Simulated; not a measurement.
Run report: CH$_{5}$BFGaO, single-point calculation

CH$_{5}$BFGaO, computed with RKS SPW92/def2-SVP.

The geometry comes from this level: PBE0-D4/def2-TZVP. Figures and captions count atoms from 1; the log counts them from 0 in places.

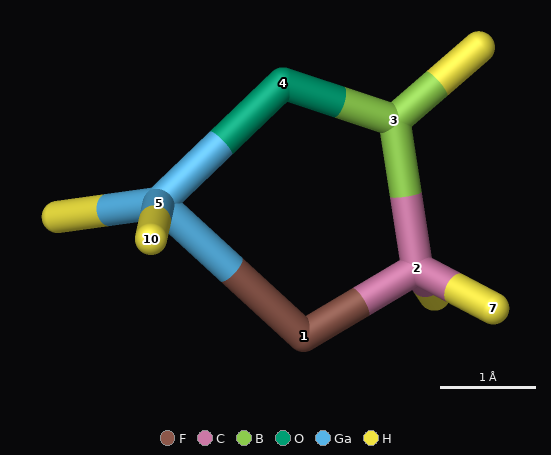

*The structure as given in the input (stick view, seen at a tilt; atoms are numbered from 1 in the order of the input). Sticks mark near contacts.*

Input file
```yaml
crystal:
  periodic: [false, false, false]
  atoms:
    - {symbol: F, position_ang: [0.049260, 0.952341, 0.907536]}
    - {symbol: C, position_ang: [0.455179, -0.414261, 1.132078]}
    - {symbol: B, position_ang: [0.237665, -1.236195, -0.213545]}
    - {symbol: O, position_ang: [-0.246963, -0.598029, -1.264283]}
    - {symbol: Ga, position_ang: [-0.653218, 1.206379, -1.141714]}
    - {symbol: H, position_ang: [-0.151081, -0.764994, 1.970876]}
    - {symbol: H, position_ang: [1.497092, -0.359874, 1.457062]}
    - {symbol: H, position_ang: [0.520330, -2.407001, -0.231813]}
    - {symbol: H, position_ang: [-2.166487, 1.487458, -0.898157]}
    - {symbol: H, position_ang: [0.458233, 2.134166, -1.718059]}
basis:
  gaussian: {orbitals: def2-SVP}
hamiltonian: {xc: {name: SPW92}}
output: {forces: true}
```

Run as:
```bash
dft run in.yaml --threads 4 --pin off --events-out ev --progress --plain --max-ram 10444MiB
```

Output
```
Functional definition: SPW92
  name "SPW92"
  cite "Dirac, Proc. Camb. Phil. Soc. 26, 376 (1930) doi:10.1017/S0305004100016108"
  cite "Slater, Phys. Rev. 81, 385 (1951) doi:10.1103/PhysRev.81.385"
  cite "Perdew & Wang, Phys. Rev. B 45, 13244 (1992) doi:10.1103/PhysRevB.45.13244"
  exchange = slater_x
  correlation = pw_c
1248 factors; their error is unknown
mean field evaluation 1: about -58785.5018 eV, gradient 6.8e1 eV
mean field evaluation 2: about -58721.3442 eV, gradient 1.8e2 eV
mean field evaluation 4: about -58793.8278 eV, gradient 1.4e1 eV
mean field evaluation 8: about -58794.1533 eV, gradient 1.8e-1 eV
mean field evaluation 16: about -58794.0977 eV, gradient 3.3e-4 eV
mean field -58794.09768701 eV, -2160.6432379269 hartree, gradient 6.5e-5 eV, S^2 0.000000; 0 other end points of the search recorded, 0 dependent functions left out
the calculation of the forces begins
reference -58794.09772804 eV, -2160.6432394348 hartree; 32, 32 occupied and 81, 81 virtual orbitals, 1248 factors
Total energy: -58794.09772804 eV, -2160.6432394348 hartree
Atom 0 at     0.049260     0.952341     0.907536 Å, force    -0.033974    -0.250339    -0.305507 eV/Å
Atom 1 at     0.455179    -0.414261     1.132078 Å, force    -0.425833     0.605276    -0.887434 eV/Å
Atom 2 at     0.237665    -1.236195    -0.213545 Å, force    -0.031747     0.505871     0.291717 eV/Å
Atom 3 at    -0.246963    -0.598029    -1.264283 Å, force    -0.048846     0.157476    -0.030011 eV/Å
Atom 4 at    -0.653218     1.206379    -1.141714 Å, force     0.124475    -0.076198     0.338264 eV/Å
Atom 5 at    -0.151081    -0.764994     1.970876 Å, force    -0.356247    -0.294544     0.495237 eV/Å
Atom 6 at     1.497092    -0.359874     1.457062 Å, force     0.650826    -0.046968     0.180863 eV/Å
Atom 7 at     0.520330    -2.407001    -0.231813 Å, force     0.109127    -0.524525    -0.062210 eV/Å
Atom 8 at    -2.166487     1.487458    -0.898157 Å, force    -0.034600    -0.048031     0.002192 eV/Å
Atom 9 at     0.458233     2.134166    -1.718059 Å, force     0.046819    -0.028017    -0.023111 eV/Å
Dipole moment:     0.108875     0.054665     0.392559 e Å
```

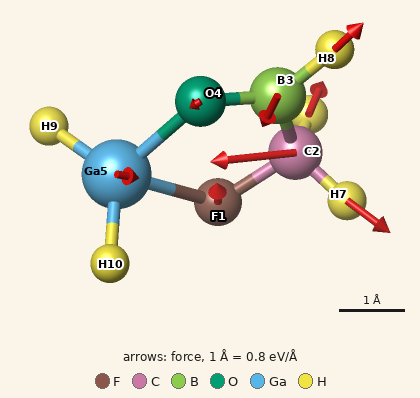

*Forces on the atoms as red arrows (ball-and-stick view, seen at a tilt; atoms are numbered from 1 in the order of the input); the smallest are left out.*

The largest act on C2 (1.16 eV/Å); H6, H7 (0.68 eV/Å); B3 (0.58 eV/Å); H8 (0.54 eV/Å), among others. The geometry is not a stationary point of this energy.

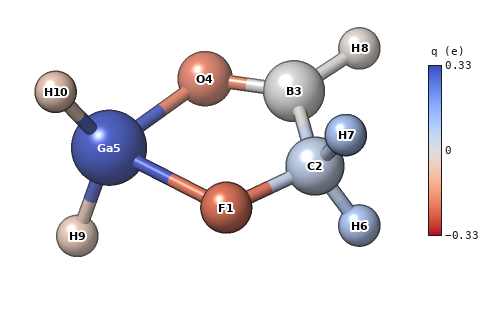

*Mulliken charges, as the colour of each atom (ball-and-stick view, seen at a tilt; atoms are numbered from 1 in the order of the input; Mulliken charges depend strongly on the basis).*

By element: F −0.22, C +0.05, B 0.00, O −0.21, Ga +0.32 and H −0.06 to +0.10 e.

Results in brief

| quantity | value |
| --- | --- |
| outcome | converged |
| total energy | −58794.0977 eV |
| SCF solution under orbital rotations | stable |
| largest force (length of the vector) | 1.156 eV/Å |
| dipole moment | 1.97 D |
| hardware | 4 threads of Intel Xeon, 15 GiB of memory available, shared host |
| peak memory | 0.17 GiB |

Timing: the run behind this (10 atoms in its input) took 0.5 s of wall time on 4 threads of Intel Xeon 6975P-C. The machine was shared, and the program was a development build.
